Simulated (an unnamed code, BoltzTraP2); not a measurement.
## Carriers in Ba2NF

How do electrons and holes move in Ba2NF? Find the band edges, their curvature and the transport coefficients against doping.

Main program and level: unnamed code; DFT LDA, scalar-relativistic, plane waves, PAW.

## 1. Starting point

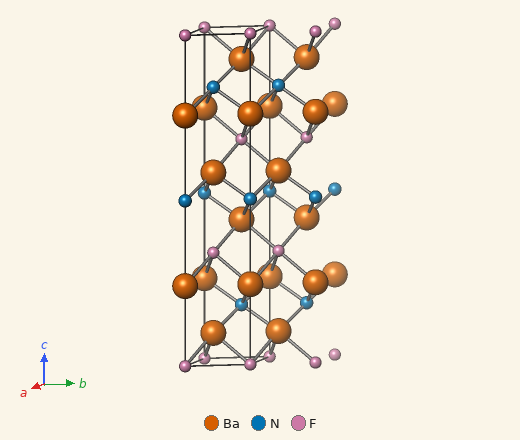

The starting structure, seen slightly off an axis (barium orange, nitrogen blue, fluorine pink). 1×2×1 cells are drawn. This picture shows the conventional cell, with its axes. Bonds to atoms that aren't drawn are left out. Some periodic images of atoms are drawn too.

## 2. A first look on a coarse mesh

A coarse mesh with broad smearing shows cheaply whether there is a gap and how far the cell is from rest. The later settings follow from it.

Contents of input.yaml:

```yaml
crystal:
  lattice:
    - [2.010822, 1.160949, 6.675103]
    - [-2.010822, 1.160949, 6.675103]
    - [0.0, -2.321898, 6.675103]
  atoms:
    - { symbol: Ba, position: [0.75764, 0.75764, 0.75764] }
    - { symbol: Ba, position: [0.24236, 0.24236, 0.24236] }
    - { symbol: "N", position: [0.5, 0.5, 0.5] }
    - { symbol: F, position: [1.0, 0.0, 0.0] }
kpoints:
  mp_grid: { grid: [6, 6, 6] }
hamiltonian:
  xc: lda
scf:
  occupations: { method: gaussian, width: 0.1 }
output:
  forces: true
  stress: true
  eigenvalues: true
```

Started as:

```bash
$ dft run input.yaml --threads 2 --pin off --max-ram 5120MiB --backend cpu --events-out ev --progress --plain --runs-dir out
```

Numbers of over 12 decimals in the logs are rounded to 6 here.

What it wrote:

```text
basis.fft_grid_basis auto: the FFT boxes are laid along the combinations [[1, 0, -1], [0, 1, -1], [0, 0, 1]] of the cell's own vectors, 4.022, 4.022 and 7.067 Å long. The dense box has 27×27×48 points. Along the cell's own vectors, as sized, it would have 48×48×48, 3.16 times as many. Of the 12 symmetry operations that the crystal satisfies within crystal.symmetry.tolerance (time reversal apart; of a slab, those that [...]
Engine: dft, aarch64-unknown-linux-gnu
Pseudopotentials: kind: paw
Pseudopotential: Ba, paw, valence charge 10, recommended cutoff 420 eV (normal), Ba.paw
Pseudopotential: N, paw, valence charge 5, recommended cutoff 420 eV (normal), N.paw
Pseudopotential: F, paw, valence charge 7, recommended cutoff 420 eV (normal), F.paw
Functional definition: SPW92
  exchange = slater_x
  correlation = pw_c
Crystal: 4 atoms, lattice volume = 93.497 Å³
Basis set: ecut = 420 eV, 1829 PW (Γ), FFT grids on a1−a3, a2−a3, a3
Bands: 20, of which v1, the nominal top of the filled ones, is band 16 counted from 1 (15 counted from 0)
Symmetry: 12 space group operations
Space group: R-3m (ITA 166), of the structure as read, at distance tolerance 4.5e-5 Å
k-points: 32 of 216
Non-local potential: Ba, projectors of the file, l = 0: 3, l = 1: 2, l = 2: 2, l = 3: 2
Non-local potential: N, projectors of the file, l = 0: 2, l = 1: 2, l = 2: 1
Non-local potential: F, projectors of the file, l = 0: 2, l = 1: 2, l = 2: 1
PAW form: soft (Blöchl's): semilocal exchange-correlation on the pseudo side does not see the compensation charge
PAW frozen core: Ba, regenerated for the run's functional, and the local potential with it (the file was generated under x = pbe(κ = 0.804, μ = 0.219515), c = pbe(β = 0.066725))
PAW frozen core: N, regenerated for the run's functional, and the local potential with it (the file was generated under x = pbe(κ = 0.804, μ = 0.219515), c = pbe(β = 0.066725))
PAW frozen core: F, regenerated for the run's functional, and the local potential with it (the file was generated under x = pbe(κ = 0.804, μ = 0.219515), c = pbe(β = 0.066725))
PAW one-centre angular grid: Ba, 194 points (default); XC on 64 Gauss nodes
PAW one-centre angular grid: N, 110 points (default); XC on 64 Gauss nodes
PAW one-centre angular grid: F, 110 points (default); XC on 64 Gauss nodes
Initial density: superposition of atomic densities (neutral atoms: chi_scale 0, normalization atom), corrected by the library's trained network
Initial wavefunctions: pseudopotential atomic-orbital guess
Functional: x = slater, c = lda
SCF iter   1: F=—  HF=-12731.316193 eV  |F-HF|=—  |Δ(HF+E_count)|=         —  Δρ=1.31e-2  dr2=1.71e-1  ethr=1.77e-3  ⟨swp⟩=6.8  Hψ=3605  notcnv=0
preconditioner: auto → Resta (q_TF=auto, 2.282 Å⁻¹)  ε∞=4.3  [insulator: Δε(μ)=0.760 eV  Ē_g=10.753 eV  σ=0.100 eV  W_gap=1.00  n_scr=22 (ndim 8)  ℏωp=19.6 eV  f_vac=0.010  D(μ)=0.00/eV (n_scr^D=0)  ε∞_Penn≈4.3]
SCF iter   2: F=—  HF=-12731.285683 eV  |F-HF|=—  |Δ(HF+E_count)|=   3.05e-2  Δρ=6.77e-3  dr2=3.29e-2  ethr=5.33e-4  ⟨swp⟩=2.3  Hψ=1475  notcnv=0
SCF iter   3: F=—  HF=-12731.279545 eV  |F-HF|=—  |Δ(HF+E_count)|=   6.14e-3  Δρ=1.98e-3  dr2=2.93e-3  ethr=1.03e-4  ⟨swp⟩=2.0  Hψ=877  notcnv=0
SCF iter   4: F=—  HF=-12731.279189 eV  |F-HF|=—  |Δ(HF+E_count)|=   3.56e-4  Δρ=1.00e-3  dr2=7.70e-4  ethr=9.14e-6  ⟨swp⟩=2.0  Hψ=726  notcnv=0
SCF iter   5: F=—  HF=-12731.279060 eV  |F-HF|=—  |Δ(HF+E_count)|=   1.29e-4  Δρ=1.58e-4  dr2=2.76e-5  ethr=2.41e-6  ⟨swp⟩=2.0  Hψ=832  notcnv=0
SCF iter   6: F=—  HF=-12731.279066 eV  |F-HF|=—  |Δ(HF+E_count)|=   5.80e-6  Δρ=3.79e-5  dr2=2.13e-6  ethr=8.61e-8  ⟨swp⟩=3.0  Hψ=1249  notcnv=0
SCF iter   7: F=—  HF=-12731.279067 eV  |F-HF|=—  |Δ(HF+E_count)|=   3.10e-7  Δρ=1.39e-5  dr2=3.17e-7  ethr=6.66e-9  ⟨swp⟩=2.2  Hψ=1066  notcnv=0
SCF iter   8: F=-12731.279067 eV  HF=-12731.279067 eV  |F-HF|=1.22e-10  |Δ(HF+E_count)|=   2.75e-8  Δρ=2.22e-6  dr2=3.54e-9  ethr=3.13e-10  ⟨swp⟩=5.4  Hψ=2930  notcnv=0
SCF 1 converged in 8 iterations: F = -12731.279067 eV  dr2 = 3.54e-9
  greatest PAW one-centre occupation: 0.956 electrons in one spin orbital (limit 2), on the Ba atom at site 1 (counted from 0), in its partial waves of l = 0
SCF converged after 8 iterations
Free energy (F): -12731.279067 eV
Harris-Foulkes:  -12731.279067 eV  (|F-HF|=1.22e-10)
Internal energy: -12731.279067 eV  (E = F + TS)
E sigma→0 (E₀):  -12731.279067 eV
Fermi energy:    8.786200 eV
--- Per-component energies (eV) ---
  E_band       = -84.730060
  E_kinetic    = 670.065018
  E_local      = -1304.456390  (includes V_loc(G=0)·N_el)
  E_nonlocal   = 243.032926
  E_hartree    = 459.838504
  E_xc         = -472.365808
  E_vxc        = -450.160197  (∫ρ·V_xc dr)
  E_paw        = -10419.783862  (= ΣΔE_a)
  E_vpaw       = -162.891015  (= ΣTr[D̂ρ^β])
  E_aug_tail   = 0.002094  (compensation charges beyond the density's cutoff)
  E_ewald      = -1908.369875
  E_core_change = 0.758327  (= ΣΔE_core)
  E_smearing   = -0.000000  (= −TS)
  E_closure    = 0.000000  (closes the sum)
  Σ components = -12731.279067   (vs F -12731.279067, Δ=0.00e0)
--- Forces (eV/Å), atoms counted from 1 ---
  atom   1  Ba     0.00000000    -0.00000000     0.21726976
  atom   2  Ba     0.00000000     0.00000000    -0.21726976
  atom   3  N      0.00000000    -0.00000000    -0.00000000
  atom   4  F      0.00000000     0.00000000     0.00000000
  max |Σ_I F_I| component: 2.78e-17 eV/Å
--- Stress (GPa, compression-positive) ---
       -4.784206       0.000000       0.000000
        0.000000      -4.784206       0.000000
        0.000000       0.000000      -4.644655
  P = ⅓ Tr σ = -4.7377 GPa (-47.377 kbar)
--- Band table (eV; the first three rows and the last of 32) ---
  k-point 0: bands = [... 12 lower, 3.1356, 7.1896, 7.9079, 7.9079, 9.8145, 11.6644, 11.8183, 11.8183]
  k-point 1: bands = [... 12 lower, 3.1495, 7.4438, 7.7197, 7.9836, 10.5916, 11.0757, 12.0099, 12.1968]
  k-point 2: bands = [... 12 lower, 3.1688, 7.5495, 8.1028, 8.1699, 10.4260, 11.1353, 12.0804, 12.3815]
  k-point 31: bands = [... 12 lower, 3.1455, 6.9952, 7.8428, 7.8428, 10.9642, 10.9856, 12.1185, 12.3874]
```

It took 2.2 s on 2 threads of Arm Neoverse V2, shared host; peak memory 0.35 GiB; 3.7 s of CPU time.

This step gave:

```yaml
free_energy: -12731.2791 eV
pressure: -4.738 GPa
energy_per_atom: -3182.8198 eV
volume_per_atom: 23.37 Å³
vbm_k: 0, -0.5, -0.5
cbm_k: 0, -0.5, -0.5
gap_on_the_ground_state_mesh: 0.9196 eV
direct_gap_on_the_ground_state_mesh: 0.9196 eV
```

Force by atom:

```
atom  x (eV/Å)  y (eV/Å)  z (eV/Å)   size
 Ba1     0.000     0.000     0.217  0.217
 Ba2     0.000     0.000    -0.217  0.217
  N3     0.000     0.000     0.000  0.000
  F4     0.000     0.000     0.000  0.000
```

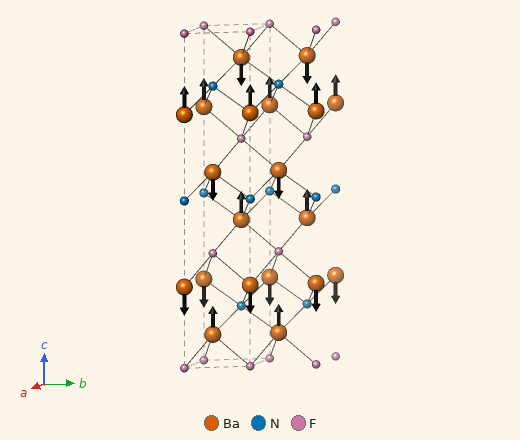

Force as arrows, the longest 0.217 eV/Å. Bonds to atoms that aren't drawn are left out. 1×2×1 conventional cells are drawn. Some periodic images of atoms are drawn too.

The cell starts stretched (-4.7 GPa), and the mesh shows a gap of 0.92 eV.

## 3. Relaxation

Band edges move by tens of meV for each per cent of volume, so cell and ions are relaxed before anything is read from the bands.

input.yaml, the sections that differ from step 2:

```yaml
kpoints:
  mp_grid: { grid: [9, 9, 9] }
scf:
  occupations: { method: gaussian, width: 0.02 }
relax:
  adjacent_minimum: "off"
  f_tol: 0.005
  max_steps: 80
  cell: { stress_tol: 0.05 }
# crystal, hamiltonian, output: as in step 2
```

What it wrote:

```text
[...]
Crystal: 4 atoms, lattice volume = 93.497 Å³
Basis set: ecut = 420 eV, 1829 PW (Γ), FFT grids on a1−a3, a2−a3, a3
Bands: 20, of which v1, the nominal top of the filled ones, is band 16 counted from 1 (15 counted from 0)
Symmetry: 12 space group operations
[...]
k-points: 85 of 729
[...]
SCF iter   1: F=—  HF=-12731.315568 eV  |F-HF|=—  |Δ(HF+E_count)|=         —  Δρ=1.31e-2  dr2=1.70e-1  ethr=1.77e-3  ⟨swp⟩=7.7  Hψ=9927  notcnv=0
[...]
SCF iter   8: F=-12731.279142 eV  HF=-12731.279142 eV  |F-HF|=3.71e-10  |Δ(HF+E_count)|=   3.17e-8  Δρ=1.92e-6  dr2=2.64e-9  ethr=3.13e-10  ⟨swp⟩=4.9  Hψ=7212  notcnv=0
SCF 1 converged in 8 iterations: F = -12731.279142 eV  dr2 = 2.64e-9
[...]
relax step   1: F+E_penalty+E_count = -12731.27914198 eV  Δ(F+E_penalty+E_count) = +0.000e0 eV  max|allowed force component| = 2.165e-1 eV/Å  Δτ_max = 0.0000 Å  P = -4.736 GPa  Ω = 93.497 Å³  (8 SCF iters, dr2 threshold 1.00e-7 eV, accepted)
Crystal: 4 atoms, lattice volume = 80.583 Å³
Basis set: ecut = 420 eV, 1551 PW (Γ), FFT grids on a1−a3, a2−a3, a3
[...]
SCF iter   1: F=—  HF=-12731.772918 eV  |F-HF|=—  |Δ(HF+E_count)|=         —  Δρ=4.23e-2  dr2=2.92e0  ethr=3.10e-3  ⟨swp⟩=7.8  Hψ=10497  notcnv=0
[...]
SCF iter   8: F=-12731.149548 eV  HF=-12731.149548 eV  |F-HF|=1.48e-8  |Δ(HF+E_count)|=   9.65e-7  Δρ=1.23e-5  dr2=1.23e-7  ethr=1.25e-9  ⟨swp⟩=5.1  Hψ=9176  notcnv=0
SCF 2 converged in 8 iterations: F = -12731.149548 eV  dr2 = 1.23e-7
[...]
relax step   2: F+E_penalty+E_count = -12731.14954785 eV  Δ(F+E_penalty+E_count) = +1.296e-1 eV  max|allowed force component| = 1.641e0 eV/Å  Δτ_max = 0.0870 Å  P = +7.418 GPa  Ω = 80.583 Å³  energy of the carried Pulay correction = +2.684e-2 eV  (8 SCF iters, dr2 threshold 4.00e-7 eV, rejected (line search))
Crystal: 4 atoms, lattice volume = 87.391 Å³
Basis set: ecut = 420 eV, 1737 PW (Γ), FFT grids on a1−a3, a2−a3, a3
SCF iter   1: F=—  HF=-12732.058126 eV  |F-HF|=—  |Δ(HF+E_count)|=         —  Δρ=4.67e-2  dr2=4.83e0  ethr=3.10e-3  ⟨swp⟩=7.8  Hψ=9377  notcnv=0
[...]
SCF iter  11: F=-12731.389835 eV  HF=-12731.389835 eV  |F-HF|=3.64e-12  |Δ(HF+E_count)|=  5.46e-12  Δρ=4.87e-8  dr2=2.18e-12  ethr=1.00e-12  ⟨swp⟩=4.5  Hψ=6193  notcnv=0
SCF 3 converged in 11 iterations: F = -12731.389835 eV  dr2 = 2.18e-12
relax step   3: F+E_penalty+E_count = -12731.38983486 eV  Δ(F+E_penalty+E_count) = -1.107e-1 eV  max|allowed force component| = 4.169e-1 eV/Å  Δτ_max = 0.0428 Å  P = -1.664 GPa  Ω = 87.391 Å³  energy of the carried Pulay correction = +1.221e-2 eV  (11 SCF iters, accepted)
[...]
relax step   4: F+E_penalty+E_count = -12731.40897152 eV  Δ(F+E_penalty+E_count) = -1.914e-2 eV  max|allowed force component| = 1.717e-1 eV/Å  Δτ_max = 0.0297 Å  P = +0.682 GPa  Ω = 85.127 Å³  energy of the carried Pulay correction = +1.695e-2 eV  (7 SCF iters, dr2 threshold 4.00e-7 eV, accepted)
[...]
relax step   5: F+E_penalty+E_count = -12731.41288162 eV  Δ(F+E_penalty+E_count) = -3.910e-3 eV  max|allowed force component| = 1.499e-2 eV/Å  Δτ_max = 0.0031 Å  P = -0.005 GPa  Ω = 85.852 Å³  energy of the carried Pulay correction = +1.542e-2 eV  (6 SCF iters, dr2 threshold 4.00e-7 eV, accepted)
[...]
relax step   6: F+E_penalty+E_count = -12731.41297677 eV  Δ(F+E_penalty+E_count) = -9.515e-5 eV  max|allowed force component| = 1.787e-4 eV/Å  Δτ_max = 0.0009 Å  P = -0.001 GPa  Ω = 85.824 Å³  energy of the carried Pulay correction = +1.548e-2 eV  (6 SCF iters, dr2 threshold 1.40e-8 eV, accepted)
[...]
relax step   7: F+E_penalty+E_count = -12731.40308803 eV  Δ(F+E_penalty+E_count) = +9.889e-3 eV  max|allowed force component| = 6.079e-5 eV/Å  Δτ_max = 0.0000 Å  P = -0.216 GPa  Ω = 85.824 Å³  stress off target by 2.17e-1 GPa  SCF on the basis re-selected at this cell (its energy is not comparable with the rows above)  (7 SCF iters)
[...]
relax step   8: F+E_penalty+E_count = -12731.40388795 eV  Δ(F+E_penalty+E_count) = -7.999e-4 eV  max|allowed force component| = 2.274e-4 eV/Å  Δτ_max = 0.0016 Å  P = -0.006 GPa  Ω = 85.536 Å³  energy of the carried Pulay correction = +5.999e-4 eV  (5 SCF iters, dr2 threshold 1.18e-7 eV, accepted)
[...]
SCF iter   1: F=—  HF=-12731.403291 eV  |F-HF|=—  |Δ(HF+E_count)|=         —  Δρ=3.19e-5  dr2=2.19e-7  ethr=8.72e-7  ⟨swp⟩=3.3  Hψ=13829  notcnv=0
eigensolver tolerance schedule: the retry pair's looser diagonalisation over-reported the residual by 1272.95 of it (diagonalisation noise at 0.56 of the residual, at the tolerance the schedule requests for it); recorded, not acted on — ethr = c·dr2/N_el stays at c = 1.0e-1
[...]
SCF iter   2: F=—  HF=-12731.403291 eV  |F-HF|=—  |Δ(HF+E_count)|=   4.70e-7  Δρ=1.60e-5  dr2=9.52e-8  ethr=6.84e-10  ⟨swp⟩=2.2  Hψ=3100  notcnv=0
[...]
SCF iter   6: F=-12731.403291 eV  HF=-12731.403291 eV  |F-HF|=2.73e-11  |Δ(HF+E_count)|=  2.91e-11  Δρ=1.83e-7  dr2=3.06e-11  ethr=1.00e-12  ⟨swp⟩=3.8  Hψ=7759  notcnv=0
SCF 9 converged in 6 iterations: F = -12731.403291 eV  dr2 = 3.06e-11
relax step   9: F+E_penalty+E_count = -12731.40329144 eV  Δ(F+E_penalty+E_count) = +5.965e-4 eV  max|allowed force component| = 2.723e-4 eV/Å  Δτ_max = 0.0000 Å  P = -0.013 GPa  Ω = 85.536 Å³  stress off target by 1.34e-2 GPa  SCF on the basis re-selected at this cell (its energy is not comparable with the rows above)  (6 SCF iters)
[...]
SCF converged after 6 iterations
Free energy (F): -12731.403291 eV
[...]
Internal energy: -12731.403291 eV  (E = F + TS)
E sigma→0 (E₀):  -12731.403291 eV
Fermi energy:    9.776444 eV
[...]
--- Forces (eV/Å), atoms counted from 1 ---
  atom   1  Ba    -0.00000000    -0.00000000    -0.00027232
  atom   2  Ba     0.00000000     0.00000000     0.00027232
  atom   3  N      0.00000000     0.00000000    -0.00000000
  atom   4  F      0.00000000     0.00000000     0.00000000
  max |Σ_I F_I| component: 2.02e-28 eV/Å
--- Stress (GPa, compression-positive) ---
       -0.013391       0.000000      -0.000000
        0.000000      -0.013391      -0.000000
       -0.000000      -0.000000      -0.012927
  P = ⅓ Tr σ = -0.0132 GPa (-0.132 kbar)
--- Band table (eV; the first three rows and the last of 85) ---
  k-point 0: bands = [... 12 lower, 3.8800, 8.1432, 8.8567, 8.8567, 11.2897, 12.7642, 12.9358, 12.9358]
  k-point 1: bands = [... 12 lower, 3.9142, 8.2806, 8.7217, 8.9002, 11.7231, 12.4627, 13.0063, 13.2061]
  k-point 2: bands = [... 12 lower, 3.9260, 8.4954, 8.8643, 9.0001, 11.8519, 12.3187, 13.2054, 13.5713]
  k-point 84: bands = [... 12 lower, 3.8968, 8.1877, 8.8415, 8.8485, 11.8288, 12.1796, 13.0778, 13.7173]
--- Relaxed structure (7 steps of the walk, 6 accepted, 2 SCFs on fresh bases) ---
  F+E_penalty+E_count = -12731.40329144 eV   max|allowed force component| = 2.723e-4 eV/Å   (the final SCF, on the basis selected at the relaxed cell)
  cell:  # Å, volume = 85.5362 Å³
    - [1.952704, 1.127394, 6.475691]
    - [-1.952704, 1.127394, 6.475691]
    - [0, -2.254789, 6.475691]
  atoms:
    - { symbol: Ba, position: [0.756708, 0.756708, 0.756708] }
    - { symbol: Ba, position: [0.243292, 0.243292, 0.243292] }
    - { symbol: N, position: [0.500000, 0.500000, 0.500000] }
    - { symbol: F, position: [1.000000, -5.551115123125783e-17, 0.0] }
```

Wall time 37 s (2 threads); peak memory 0.45 GiB.

Step by step:

```
step  energy less that of the first step (eV)  largest force component (eV/Å)  pressure (GPa)  volume (Å³)
   1                                   0.0000                          0.2165           -4.74        93.50
   2                                   0.1296                          1.6411            7.42        80.58
   3                                  -0.1107                          0.4169           -1.66        87.39
   4                                  -0.1298                          0.1717            0.68        85.13
   5                                  -0.1337                          0.0150            0.00        85.85
   6                                  -0.1338                          0.0002            0.00        85.82
  7*                                  -0.1239                          0.0001           -0.22        85.82
   8                                  -0.1247                          0.0002           -0.01        85.54
  9*                                  -0.1241                          0.0003           -0.01        85.54
```

Relaxation steps marked * repeat the geometry before them on a plane-wave basis chosen anew for their cell, so energy and pressure can jump there. Relaxation step 2 was tried and not accepted.

The run keeps the 12 symmetry operations that it works with, so distortions that break them were not tested.

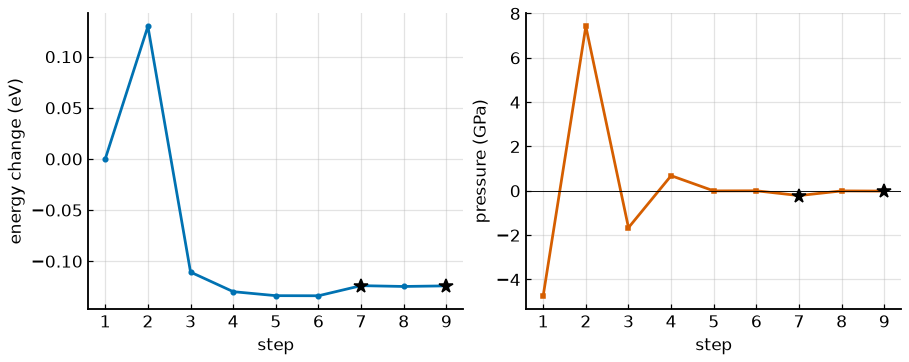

Energy and pressure along the relaxation. Stars mark steps on a basis chosen anew.

```
conventional cell, symmetrised  before   after  change
                         a (Å)   4.022   3.905  -2.9 %
                         b (Å)   4.022   3.905  -2.9 %
                         c (Å)  20.025  19.427  -3.0 %
              volume (Å³/atom)   23.37   21.38  -8.5 %
```

The atoms that moved most (Å, as changes of fractional coordinates times the final cell):

| atom | dx | dy | dz | length |
| --- | --- | --- | --- | --- |
| Ba2 | 0.000 | 0.000 | 0.018 | 0.018 |
| Ba1 | 0.000 | 0.000 | -0.018 | 0.018 |

The relaxed structure:

```cif
data_structure
_symmetry_space_group_name_H-M 'P 1'
_symmetry_Int_Tables_number 1
_cell_length_a 6.8570
_cell_length_b 6.8570
_cell_length_c 6.8570
_cell_angle_alpha 33.091
_cell_angle_beta 33.091
_cell_angle_gamma 33.091
_cell_volume 85.54
loop_
_atom_site_label
_atom_site_type_symbol
_atom_site_fract_x
_atom_site_fract_y
_atom_site_fract_z
_atom_site_occupancy
Ba1 Ba 0.75671 0.75671 0.75671 1
Ba2 Ba 0.24329 0.24329 0.24329 1
N3 N 0.50000 0.50000 0.50000 1
F4 F 0.00000 0.00000 0.00000 1
```

Numbers from this step:

- free energy: -12731.4033 eV
- pressure: -0.01324 GPa
- energy per atom: -3182.8508 eV
- volume per atom: 21.38 Å³
- VBM k: 0, 0.4444, -0.4444
- CBM k: 0.1111, -0.4444, -0.4444
- gap on the ground-state mesh: 0.7749 eV
- direct gap on the ground-state mesh: 0.8127 eV

The relaxation ends with a largest force component of 2.7e-4 eV/Å and a pressure of -0.01 GPa.

## 4. Relaxing the structure

This relaxation starts from the cell in which the run before ended, with a plane-wave basis chosen for that cell.

input.yaml, the sections that differ from step 3:

```yaml
crystal:
  lattice:
    - [1.9527042535, 1.1273943264, 6.4756913185]
    - [-1.9527042535, 1.1273943264, 6.4756913185]
    - [0.0, -2.2547886528, 6.4756913185]
  atoms:
    - { symbol: Ba, position: [0.7567083396, 0.7567083396, 0.7567083396] }
    - { symbol: Ba, position: [0.2432916604, 0.2432916604, 0.2432916604] }
    - { symbol: "N", position: [0.5, 0.5, 0.5] }
    - { symbol: F, position: [1.0, 0.0, 0.0] }
# kpoints, hamiltonian, scf, output, relax: as in step 3
```

What it wrote:

```text
[...]
Crystal: 4 atoms, lattice volume = 85.536 Å³
Basis set: ecut = 420 eV, 1701 PW (Γ), FFT grids on a1−a3, a2−a3, a3
Bands: 20, of which v1, the nominal top of the filled ones, is band 16 counted from 1 (15 counted from 0)
Symmetry: 12 space group operations
[...]
k-points: 85 of 729
[...]
cell:  # Å, volume = 85.5362 Å³
    - [1.952704, 1.127394, 6.4756913185]
    - [-1.952704, 1.127394, 6.4756913185]
    - [0.0, -2.254789, 6.4756913185]
  atoms:
    - { symbol: Ba, position: [0.756708, 0.756708, 0.756708] }
    - { symbol: Ba, position: [0.243292, 0.243292, 0.243292] }
    - { symbol: N, position: [0.500000, 0.500000, 0.500000] }
    - { symbol: F, position: [1.000000, -5.551115123125783e-17, 0.0] }
[key lines of the parts left out:]
SCF converged after 6 iterations
Free energy (F): -12731.403291 eV
Fermi energy:    9.776445 eV
P = ⅓ Tr σ = -0.0132 GPa (-0.132 kbar)
```

It took 7.9 s on 2 threads; peak memory 0.43 GiB.

Little changed from the start: no atom moved by 0.005 Å and no cell edge by 0.1 %.

(Part 1 of 4 ends here.)

[Launcher and loader lines and one remark on files are left out of these logs.]

[Logs are printed without paths, hosts, clocks, repeated set-up lines and the standing remarks that a program may print on its own settings, such as how far it seeks lower states.]

[Hosts, paths, dates, database ids (printed as entryN), source tags and the programs' standing remarks are cut or masked in the printed files.]
